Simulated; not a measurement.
**Ti$_{4}$CN$_{4}$: single-point calculation**

Ti$_{4}$CN$_{4}$ (slab, 9 atoms in the cell), computed with DFT, PBEsol, plane waves, PAW, no spin polarisation.

The structure derives from an entry of the Crystallography Open Database. Figures and captions count atoms from 1; the log counts them from 0 in places.

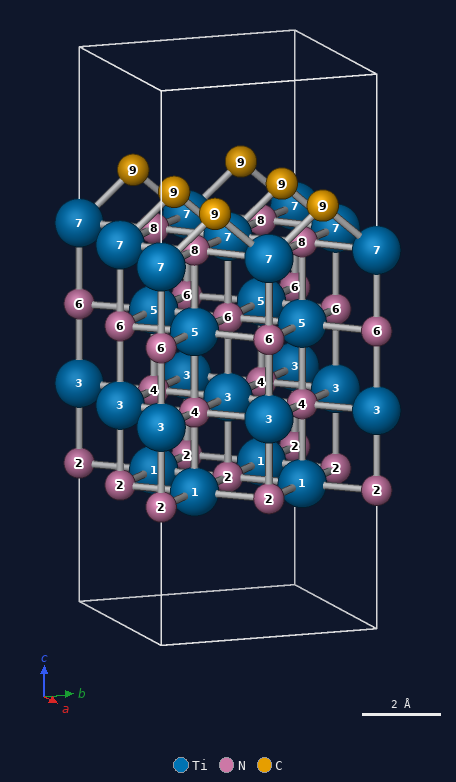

Fig. 1: The structure (ball-and-stick view of the 2 × 2 repeat of the cell, with the vacuum cut short, seen slightly off an axis; atoms are numbered from 1 in the order of the input). An atom can appear more than once, as a periodic image.

**Input**
```yaml
crystal:
  lattice:
    - [2.9726300472, 0.0, 0.0]
    - [0.0, 2.9726300472, 0.0]
    - [0.0, 0.0, 25.305900593]
  atoms:
    - { symbol: Ti, position: [0.5, 0.5, 0.3358900415] }
    - { symbol: "N", position: [0.0, 0.0, 0.3358900415] }
    - { symbol: Ti, position: [0.0, 0.0, 0.4189523635] }
    - { symbol: "N", position: [0.5, 0.5, 0.4189523635] }
    - { symbol: Ti, position: [0.5, 0.5, 0.5027421992] }
    - { symbol: "N", position: [0.0, 0.0, 0.5016585271] }
    - { symbol: Ti, position: [0.0, 0.0, 0.5858920638] }
    - { symbol: "N", position: [0.5, 0.5, 0.5875741418] }
    - { symbol: C, position: [0.0, 0.5, 0.6366972817] }
basis:
  ecutwfc: 420
kpoints:
  mp_grid: { grid: [10, 10, 1], shift: [0.5, 0.5, 0.0] }
hamiltonian:
  xc: pbesol
scf:
  occupations: { method: tetrahedron_uncorrected }
  eigensolver: { kind: davidson }
output:
  forces: true
  eigenvalues: true
efield:
  axis: 3
  dipole_correction: true
  ramp_width: 0.04
```

Machine: 2 threads of Intel Xeon (Granite Rapids), 32 GiB of memory available, shared host.

Launch command:
```bash
dft run input.yaml --threads 2 --pin off --max-ram 5120MiB --backend cpu --events-out ev --progress --plain --runs-dir out
```

**The program's output**
```
Engine: dft, x86_64-unknown-linux-gnu
Pseudopotentials: kind: paw
Pseudopotential: Ti, paw, valence charge 12, recommended cutoff 420 eV (normal), Ti.paw
Pseudopotential: N, paw, valence charge 5, recommended cutoff 420 eV (normal), N.paw
Pseudopotential: C, paw, valence charge 4, recommended cutoff 420 eV (normal), C.paw
Functional definition: PBEsol
  exchange = pbesol_x
  correlation = pbesol_c
davidson cushion auto → on  (no smearing: the cushion is to keep the highest requested band from converging to the state above it; pin scf.eigensolver.cushion to override)
Crystal: 9 atoms, lattice volume = 223.616 Å³
Basis set: ecut = 420 eV, 4233 PW (Γ), exchange–correlation on 40×40×360 points (8 copies of the dense FFT grid, shifted against one another)
Bands: 45, of which v1, the nominal top of the filled ones, is band 36 counted from 1 (35 counted from 0)
Symmetry: 4 space group operations
Space group: Pmm2 (ITA 25), of the structure as read, at distance tolerance 6.1e-5 Å
k-points: 25 of 100
Non-local potential: Ti, projectors of the file, l = 0: 3, l = 1: 2, l = 2: 3, l = 3: 1
Non-local potential: N, projectors of the file, l = 0: 2, l = 1: 2, l = 2: 1
Non-local potential: C, projectors of the file, l = 0: 2, l = 1: 2, l = 2: 1
PAW form: soft (Blöchl's): semilocal exchange-correlation on the pseudo side does not see the compensation charge
PAW frozen core: Ti, regenerated for the run's functional, and the local potential with it (the file was generated under x = pbe(κ = 0.804, μ = 0.2195149727645171), c = pbe(β = 0.06672455060314922))
PAW frozen core: N, regenerated for the run's functional, and the local potential with it (the file was generated under x = pbe(κ = 0.804, μ = 0.2195149727645171), c = pbe(β = 0.06672455060314922))
PAW frozen core: C, regenerated for the run's functional, and the local potential with it (the file was generated under x = pbe(κ = 0.804, μ = 0.2195149727645171), c = pbe(β = 0.06672455060314922))
PAW one-centre angular grid: Ti, 590 points (default); XC on 64 Gauss nodes
PAW one-centre angular grid: N, 110 points (default); XC on 64 Gauss nodes
PAW one-centre angular grid: C, 110 points (default); XC on 64 Gauss nodes
Initial density: superposition of atomic densities (neutral atoms: chi_scale 0, normalization atom), corrected by the library's trained network
Initial wavefunctions: pseudopotential atomic-orbital guess
Functional: x = pbesol(κ = 0.804, μ = 0.12345679012345678), c = pbesol(β = 0.046)
SCF iter   1: F=—  HF=-11664.872438 eV  |F-HF|=—  |Δ(HF+E_count)|=         —  Δρ=1.05e-2  dr2=9.47e-1  ethr=1.77e-3  p=-0.187 e·Å  D=-1.51e-1 V/Å  ΔV_dip=3.82 eV  dr2_dipole=3.35e-1  V_vac-E_F(+/−)=6.71/2.89 eV  ⟨swp⟩=6.0  Hψ=4901  notcnv=0
efield: sawtooth ramp at fractional position 0.9663 (placed from the atoms, in the widest stretch of the axis that holds none; the zero of the levels goes with the place), width 0.0400; the density the first Hamiltonian is built on has a dipole p = -0.187 e·Å; the dipole correction subtracts the counter field D = -1.51e-1 V/Å, which shifts the + side's vacuum level by +3.82 eV against the − side's; the planar-averaged density in the ramp window peaks in size at 2.9e-5 e/Å³
preconditioner: auto → none  [metal: no gap  n_scr=46 (ndim 8)  ℏωp=15.7 eV  f_vac=0.582  sad-step TF]
SCF iter   2: F=—  HF=-11664.844485 eV  |F-HF|=—  |Δ(HF+E_count)|=   2.80e-2  Δρ=7.17e-3  dr2=4.98e-1  ethr=1.32e-3  p=-0.186 e·Å  D=-1.51e-1 V/Å  ΔV_dip=3.82 eV  dr2_dipole=1.32e-1  V_vac-E_F(+/−)=6.70/2.89 eV  ⟨swp⟩=3.2  Hψ=2531  notcnv=0  κ⁻¹=1.0e0(r=1)
SCF iter   3: F=—  HF=-11664.912981 eV  |F-HF|=—  |Δ(HF+E_count)|=   6.85e-2  Δρ=1.10e-2  dr2=1.84e0  ethr=6.92e-4  p=-0.173 e·Å  D=-1.40e-1 V/Å  ΔV_dip=3.54 eV  dr2_dipole=1.14e-2  V_vac-E_F(+/−)=5.96/2.42 eV  ⟨swp⟩=3.6  Hψ=2756  notcnv=0  defer=2  κ⁻¹=2.1e-1(r=2)
SCF iter   4: F=—  HF=-11664.852852 eV  |F-HF|=—  |Δ(HF+E_count)|=   6.01e-2  Δρ=5.51e-3  dr2=9.10e-1  ethr=6.92e-4  p=-0.188 e·Å  D=-1.52e-1 V/Å  ΔV_dip=3.85 eV  dr2_dipole=2.75e-1  V_vac-E_F(+/−)=6.46/2.61 eV  ⟨swp⟩=3.0  Hψ=2554  notcnv=0  κ⁻¹=2.0e-2(r=3)
SCF iter   5: F=—  HF=-11664.830885 eV  |F-HF|=—  |Δ(HF+E_count)|=   2.20e-2  Δρ=2.14e-3  dr2=1.40e-1  ethr=6.92e-4  p=-0.178 e·Å  D=-1.44e-1 V/Å  ΔV_dip=3.65 eV  dr2_dipole=4.87e-2  V_vac-E_F(+/−)=6.31/2.65 eV  ⟨swp⟩=2.0  Hψ=2475  notcnv=0  κ⁻¹=2.3e-3(r=4)
SCF iter   6: F=—  HF=-11664.829258 eV  |F-HF|=—  |Δ(HF+E_count)|=   1.63e-3  Δρ=1.31e-3  dr2=2.50e-2  ethr=1.94e-4  p=-0.182 e·Å  D=-1.47e-1 V/Å  ΔV_dip=3.73 eV  dr2_dipole=8.91e-3  V_vac-E_F(+/−)=6.25/2.52 eV  ⟨swp⟩=2.0  Hψ=2475  notcnv=0  κ⁻¹=8.1e-4(r=5)
SCF iter   7: F=—  HF=-11664.828580 eV  |F-HF|=—  |Δ(HF+E_count)|=   6.78e-4  Δρ=6.78e-4  dr2=2.86e-3  ethr=3.47e-5  p=-0.178 e·Å  D=-1.44e-1 V/Å  ΔV_dip=3.64 eV  dr2_dipole=6.57e-4  V_vac-E_F(+/−)=6.14/2.51 eV  ⟨swp⟩=2.2  Hψ=2480  notcnv=0  κ⁻¹=2.8e-4(r=6)
SCF iter   8: F=—  HF=-11664.828601 eV  |F-HF|=—  |Δ(HF+E_count)|=   2.03e-5  Δρ=3.83e-4  dr2=8.40e-4  ethr=3.97e-6  p=-0.178 e·Å  D=-1.44e-1 V/Å  ΔV_dip=3.64 eV  dr2_dipole=1.74e-4  V_vac-E_F(+/−)=6.12/2.48 eV  ⟨swp⟩=3.9  Hψ=2707  notcnv=0  κ⁻¹=6.5e-5(r=7)
SCF iter   9: F=—  HF=-11664.828542 eV  |F-HF|=—  |Δ(HF+E_count)|=   5.92e-5  Δρ=3.42e-4  dr2=8.46e-4  ethr=1.17e-6  p=-0.179 e·Å  D=-1.45e-1 V/Å  ΔV_dip=3.67 eV  dr2_dipole=2.21e-4  V_vac-E_F(+/−)=6.12/2.45 eV  ⟨swp⟩=3.2  Hψ=2660  notcnv=0  κ⁻¹=2.0e-5(r=8)
iter 10 solved again at ethr=3.52e-8 eV; its pass at ethr=1.17e-6 eV (dr2=2.53e-5 eV) is discarded
SCF iter  10: F=—  HF=-11664.828522 eV  |F-HF|=—  |Δ(HF+E_count)|=   1.98e-5  Δρ=8.41e-5  dr2=3.45e-5  ethr=3.52e-8  p=-0.178 e·Å  D=-1.44e-1 V/Å  ΔV_dip=3.65 eV  dr2_dipole=4.49e-6  V_vac-E_F(+/−)=6.10/2.45 eV  ⟨swp⟩=4.9  Hψ=5697  notcnv=0  κ⁻¹=6.5e-6(r=8)
eigensolver tolerance schedule calibrated: the retry pair's looser diagonalisation under-reported the residual by θ = 0.27 (0.17/decade); ethr = c·dr2/N_el runs at the constant in force after the calibration composes with the one it found (an armed cap, an earlier calibration), c = 3.3e-2
SCF iter  11: F=—  HF=-11664.828529 eV  |F-HF|=—  |Δ(HF+E_count)|=   7.24e-6  Δρ=3.05e-5  dr2=2.91e-6  ethr=1.57e-8  p=-0.178 e·Å  D=-1.44e-1 V/Å  ΔV_dip=3.65 eV  dr2_dipole=1.69e-7  V_vac-E_F(+/−)=6.09/2.45 eV  ⟨swp⟩=4.2  Hψ=3161  notcnv=0  κ⁻¹=1.5e-6(r=8)
SCF iter  12: F=—  HF=-11664.828531 eV  |F-HF|=—  |Δ(HF+E_count)|=   1.57e-6  Δρ=1.67e-5  dr2=8.54e-7  ethr=1.33e-9  p=-0.178 e·Å  D=-1.44e-1 V/Å  ΔV_dip=3.65 eV  dr2_dipole=5.79e-8  V_vac-E_F(+/−)=6.09/2.44 eV  ⟨swp⟩=5.0  Hψ=3461  notcnv=0  κ⁻¹=8.9e-7(r=8)
SCF iter  13: F=—  HF=-11664.828531 eV  |F-HF|=—  |Δ(HF+E_count)|=   4.43e-7  Δρ=5.62e-6  dr2=1.77e-7  ethr=3.90e-10  p=-0.178 e·Å  D=-1.44e-1 V/Å  ΔV_dip=3.65 eV  dr2_dipole=1.69e-8  V_vac-E_F(+/−)=6.09/2.44 eV  ⟨swp⟩=4.1  Hψ=3241  notcnv=0  defer=1  κ⁻¹=5.2e-7(r=8)
SCF iter  14: F=—  HF=-11664.828531 eV  |F-HF|=—  |Δ(HF+E_count)|=   6.32e-8  Δρ=7.47e-6  dr2=9.81e-7  ethr=8.08e-11  p=-0.178 e·Å  D=-1.44e-1 V/Å  ΔV_dip=3.65 eV  dr2_dipole=4.28e-8  V_vac-E_F(+/−)=6.09/2.44 eV  ⟨swp⟩=4.5  Hψ=3302  notcnv=0  κ⁻¹=3.3e-6(r=8)
SCF iter  15: F=—  HF=-11664.828531 eV  |F-HF|=—  |Δ(HF+E_count)|=   4.68e-8  Δρ=3.10e-6  dr2=1.18e-7  ethr=8.08e-11  p=-0.178 e·Å  D=-1.44e-1 V/Å  ΔV_dip=3.65 eV  dr2_dipole=4.03e-8  V_vac-E_F(+/−)=6.09/2.44 eV  ⟨swp⟩=4.2  Hψ=2975  notcnv=0  κ⁻¹=1.0e-5(r=8)
SCF iter  16: F=—  HF=-11664.828531 eV  |F-HF|=—  |Δ(HF+E_count)|=   6.98e-9  Δρ=2.70e-6  dr2=2.37e-7  ethr=5.41e-11  p=-0.178 e·Å  D=-1.44e-1 V/Å  ΔV_dip=3.65 eV  dr2_dipole=8.95e-8  V_vac-E_F(+/−)=6.09/2.44 eV  ⟨swp⟩=2.8  Hψ=2518  notcnv=0  κ⁻¹=3.0e-6(r=8)
SCF iter  17: F=-11664.828531 eV  HF=-11664.828531 eV  |F-HF|=5.32e-8  |Δ(HF+E_count)|=   1.06e-8  Δρ=1.63e-6  dr2=4.33e-8  ethr=5.41e-11  p=-0.178 e·Å  D=-1.44e-1 V/Å  ΔV_dip=3.65 eV  dr2_dipole=1.47e-8  V_vac-E_F(+/−)=6.09/2.44 eV  ⟨swp⟩=2.2  Hψ=2483  notcnv=0  defer=1
SCF 1 converged in 17 iterations: F = -11664.828531 eV  dr2 = 4.33e-8
  Residual-converged pass: ⟨swp⟩=3.0  Hψ=2558  notcnv=0  max |occ|·‖R‖ = 6.4e-6 eV (tolerance 6.7e-6 eV)  dr2=4.49e-8  dr2_onsite=5.61e-10  max |Δocc| = 1.8e-11
  greatest PAW one-centre occupation: 0.999 electrons in one spin orbital (limit 2), on the Ti atom at site 2 (counted from 0), in its partial waves of l = 0
```

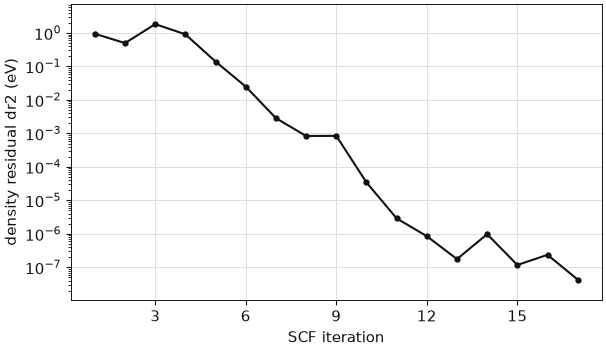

Fig. 2: Convergence of the self-consistent field: density residual dr2 against the SCF iteration. The residual falls unevenly and jumps up by a factor of two or more 3 times on the way down.

```
SCF converged after 17 iterations
Stability not checked: this state was not tested for a lower state beside it, because the mixer in use, unlike msr1, does not test its closes by its own steps (another_mixer; see scf.mixing.algorithm and scf.lower_state_search)
Free energy (F): -11664.828531 eV
Harris-Foulkes:  -11664.828531 eV  (|F-HF|=5.32e-8)
Internal energy: -11664.828449 eV  (E = F + TS)
E sigma→0 (E₀):  -11664.828531 eV
Entropy (-TS):   -0.000082 eV (-0.009 meV/atom)
Fermi energy:    3.350674 eV
Dipole field:    D = -0.144329 V/Å  (p = -0.178359 e·Å, saw-weighted, corrected)
Work function:   Φ+ = 6.0927 eV   Φ− = 2.4403 eV
Levels:          The Fermi level and band energies are counted from a zero that moves with the ramp; work functions are not
--- Per-component energies (eV) ---
  E_band       = -1296.343309
  E_kinetic    = 1704.518651
  E_local      = -98521.507560  (includes V_loc(G=0)·N_el)
  E_nonlocal   = 240.991375
  E_hartree    = 48450.352844
  E_xc         = -678.444994
  E_vxc        = -857.308304  (∫ρ·V_xc dr)
  E_paw        = -4671.176637  (= ΣΔE_a)
  E_vpaw       = -759.658759  (= ΣTr[D̂ρ^β])
  E_aug_tail   = 0.000675  (compensation charges beyond the density's cutoff)
  E_efield     = 0.012871  (sawtooth field / dipole correction)
  E_vefield    = -4.080505  (∫n·V_field dr)
  E_ewald      = 41809.733292
  E_core_change = 0.691033  (= ΣΔE_core)
  E_smearing   = -0.000082  (= −TS)
  E_closure    = -0.000000  (closes the sum)
  Σ components = -11664.828531   (vs F -11664.828531, Δ=0.00e0)
--- Forces (eV/Å), atoms counted from 1 ---
  atom   1  Ti     0.00000000     0.00000000     1.99598006
  atom   2  N      0.00000000     0.00000000    -1.25000585
  atom   3  Ti     0.00000000     0.00000000     0.06955649
  atom   4  N      0.00000000     0.00000000    -0.78153429
  atom   5  Ti     0.00000000     0.00000000    -0.08171820
  atom   6  N      0.00000000     0.00000000     0.07735970
  atom   7  Ti     0.00000000     0.00000000     0.00495632
  atom   8  N      0.00000000     0.00000000     0.00931629
  atom   9  C      0.00000000     0.00000000    -0.04381755
  max |Σ_I F_I| component: 9.30e-5 eV/Å
--- Band table (eV; the first three rows and the last of 25) ---
  k-point 0: bands = ["-54.2495", "-54.0933", "-54.0239", "-53.2179", "-30.8327", "-30.6300", "-30.4737", "-30.4579", "-30.4031", "-30.3678", "-30.3181", "-30.2860", "-30.2573", "-29.6205", "-29.6018", "-29.5891", "-13.8115", "-13.2231", "-12.4704", "-12.1003", "-6.0003", "-2.7969", "-2.2026", "-1.3013", "-0.7913", "-0.4455", "-0.2117", "-0.1122", "0.1069", "0.1247", "0.6264", "0.6972", "0.8017", "0.9137", "1.2314", "1.8803", "2.0407", "2.6707", "3.1429", "3.6256", "3.8500", "4.1734", "4.5349", "4.7658", "4.9681"]
  k-point 1: bands = ["-54.2416", "-54.0836", "-54.0208", "-53.2099", "-30.8232", "-30.6598", "-30.5231", "-30.4932", "-30.4428", "-30.3547", "-30.3458", "-30.3022", "-30.2533", "-29.6942", "-29.5964", "-29.5910", "-13.5503", "-12.9833", "-12.2720", "-11.9020", "-6.0025", "-2.8754", "-2.3772", "-1.6442", "-1.3460", "-1.1659", "-0.9501", "-0.7310", "-0.5419", "-0.4638", "-0.3063", "0.2091", "0.5679", "1.3906", "2.0069", "2.1184", "2.6400", "3.2331", "3.2895", "3.5799", "4.1017", "4.2385", "4.9678", "5.0016", "5.4870"]
  k-point 2: bands = ["-54.2288", "-54.0669", "-54.0167", "-53.1969", "-30.8243", "-30.7352", "-30.5978", "-30.5933", "-30.4303", "-30.4015", "-30.3363", "-30.3036", "-30.2492", "-29.8338", "-29.5820", "-29.5739", "-13.0999", "-12.5630", "-11.9426", "-11.5607", "-6.0249", "-3.2053", "-2.9358", "-2.3345", "-2.0932", "-1.9281", "-1.5932", "-1.5188", "-1.3145", "-1.0823", "-0.8253", "-0.6033", "0.3264", "1.9233", "2.2367", "3.1543", "3.2764", "3.5977", "3.7580", "4.1092", "4.2694", "4.6812", "5.0171", "5.1492", "5.5037"]
  k-point 24: bands = ["-54.1739", "-53.9929", "-53.9872", "-53.1397", "-30.7940", "-30.7881", "-30.6931", "-30.6795", "-30.6581", "-30.5273", "-30.5157", "-30.4410", "-30.4247", "-29.9746", "-29.8833", "-29.5481", "-12.4445", "-12.1420", "-12.0937", "-11.5046", "-6.5885", "-2.6094", "-2.4377", "-2.3943", "-2.0128", "-1.8422", "-1.6802", "-1.2649", "-1.1961", "-0.8335", "-0.4495", "0.0157", "0.1935", "1.2932", "1.7289", "1.8215", "3.0632", "3.1076", "4.5875", "4.7701", "4.9194", "5.5810", "5.6950", "5.8809", "5.9079"]
```

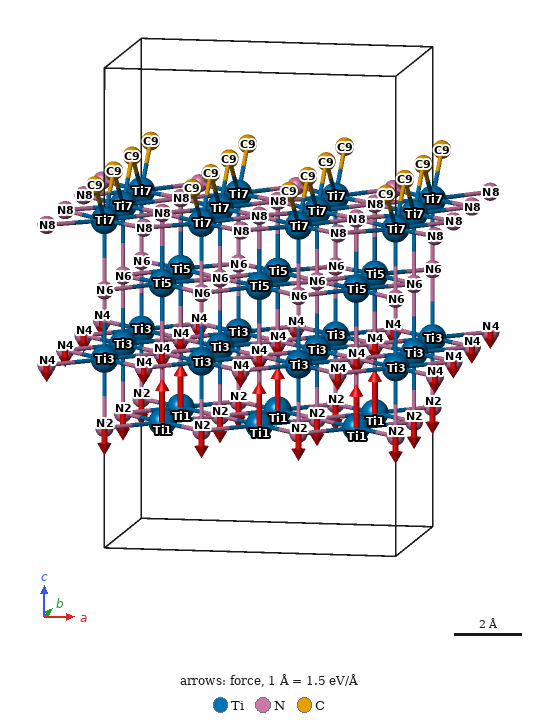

Fig. 3: Forces on the atoms as red arrows (ball-and-stick view of the 3 × 2 repeat of the cell, with the vacuum cut short, seen slightly off an axis; bonded neighbours outside the cell are drawn too; atoms are numbered from 1 in the order of the input); the smallest are left out. The largest act on Ti1 (2.00 eV/Å); N2 (1.25 eV/Å); N4 (0.78 eV/Å). The geometry is not a stationary point of this energy.

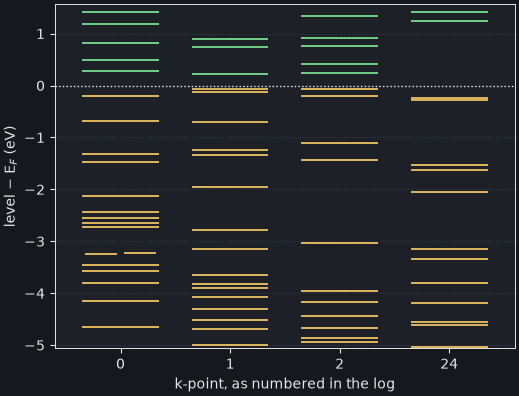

Fig. 4: Kohn–Sham levels near the Fermi level (dotted) at the few k-points that the log prints; levels within 0.02 eV of each other stand side by side. The system is metallic on the full mesh.

**Key numbers**

| quantity | value |
| --- | --- |
| outcome | converged |
| electrons treated | 72 |
| free energy | −11664.8285 eV |
| Fermi energy | 3.351 eV |
| gap on the k-point mesh | none (metallic) |
| largest force (length of the vector) | 1.996 eV/Å |
| wall time | 12 s (CPU time 24 s) |
| peak memory | 0.56 GiB |

**Remarks**

Settings chosen away from the usual ones: scf.eigensolver.kind set to davidson; kpoints.mp_grid.shift set to [0.5, 0.5, 0.0]; scf.occupations.width removed; scf.occupations.method set to tetrahedron_uncorrected (from gaussian).
